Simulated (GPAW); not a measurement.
Input of the run:

```python
import numpy as np
from ase.dft.bandgap import bandgap
from ase.io import write
from ase.spacegroup import crystal
from gpaw import GPAW, PW
from gpaw.spinorbit import soc_eigenstates

# Mo 2d
# S 2d
# S 2d
atoms = crystal(['Mo', 'S', 'S'],
                basis=[[0.3333333333, 0.6666666667, 0.85116023],
                       [0.6666666667, 0.3333333333, 0.77962539],
                       [0.3333333333, 0.6666666667, 0.077251]],
                spacegroup=164, setting=1,  # P-3m1
                cellpar=[3.18454146, 3.18454146, 21.67053472, 90.0, 90.0, 120.0],
                primitive_cell=True)

calc = GPAW(mode=PW(600),
            xc={'name': 'vdW-DF', 'backend': 'libvdwxc'},
            kpts={'size': (6, 6, 1), 'gamma': True},
            occupations={'name': 'fermi-dirac', 'width': 0.05},
            nbands=46,
            convergence={'density': 1e-05, 'energy': 1e-05},
            maxiter=150,
            txt='gpaw.txt')
atoms.calc = calc
energy = atoms.get_potential_energy()
forces = atoms.get_forces()
calc.write('gs.gpw')
write('result.traj', atoms)
print(f'Energy: {energy:.6f} eV')
print('Forces (eV/A):')
print(forces.round(4))
print('Fermi level:', round(calc.get_fermi_level(), 4), 'eV')
print(f'Gap: {bandgap(calc)[0]:.4f} eV, direct: {bandgap(calc, direct=True)[0]:.4f} eV')

path = atoms.cell.bandpath('GMKGALHA,LM,KH', npoints=61, eps=1e-4)
bs_calc = calc.fixed_density(kpts=path, symmetry='off', nbands=78,
                             convergence={'bands': 'CBM+6.0', 'eigenstates': 1e-6}, txt='bands.txt')
bs = bs_calc.band_structure()
bs.write('bs.json')
print(f'Gap on the path: {bandgap(bs_calc)[0]:.4f} eV')

soc = soc_eigenstates(bs_calc, theta=0, phi=0)
np.savetxt('soc_bands.dat', soc.eigenvalues(), fmt='%.4f')
mesh = soc_eigenstates('gs.gpw', theta=0, phi=0)
np.savetxt('soc_mesh.dat', mesh.eigenvalues(), fmt='%.4f')
print('Fermi level with spin-orbit coupling:', round(mesh.fermi_level, 4), 'eV')
```

System: a slab of MoS₂, 6 atoms in the cell.

GPAW; vdW-DF, GPAW PAW data sets (gpaw-data 1.2.1), spin-orbit coupling, no magnetisation, 6×6×1 k mesh, 600 eV cutoff, Fermi-Dirac smearing of 0.05 eV.

What will the band structure look like? The path is Γ–M–K–Γ.

The material is gapped. The gap along this path is 1.22 eV and indirect, from the valence-band top at Γ to the conduction-band bottom at K; the smallest direct gap is 1.55 eV, at K. The top valence band spans 1.2 eV and the lowest conduction band 1.1 eV. The direct gaps are 1.55 eV at K, 2.68 eV at M and 2.33 eV at Γ.

The k mesh is coarse. Spin-orbit coupling was added after a scalar SCF, so levels and gaps hold it while energy, forces, pressure and moments don't. This program's spin-orbit splittings come out too wide for heavy elements. The PAW data sets were made with another functional. The spacing between the layers, which shifts such gaps, was taken as given. LDA, GGA and most meta-GGA functionals understate gaps.

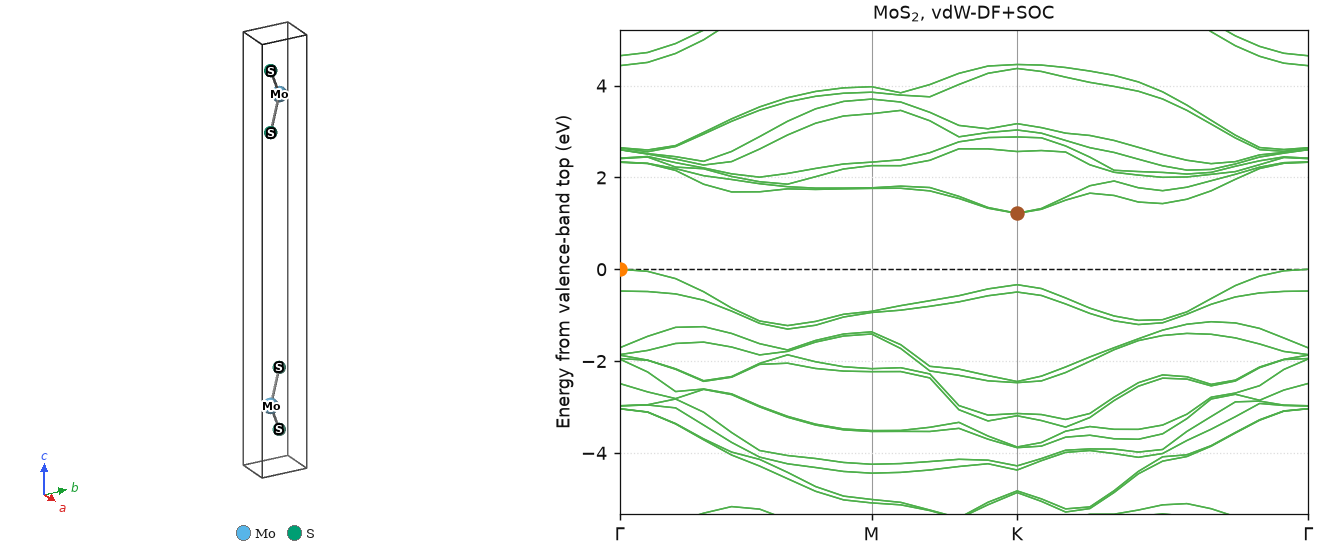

Band structure, beside the structure. Energies are counted from the top of the valence band.

Timing: the vdW-DF band structure behind this (6 atoms in its input) took 2.9 min of wall time on one thread of AMD EPYC 9R45 (Zen 5). The host was shared with other jobs, which can slow a run.
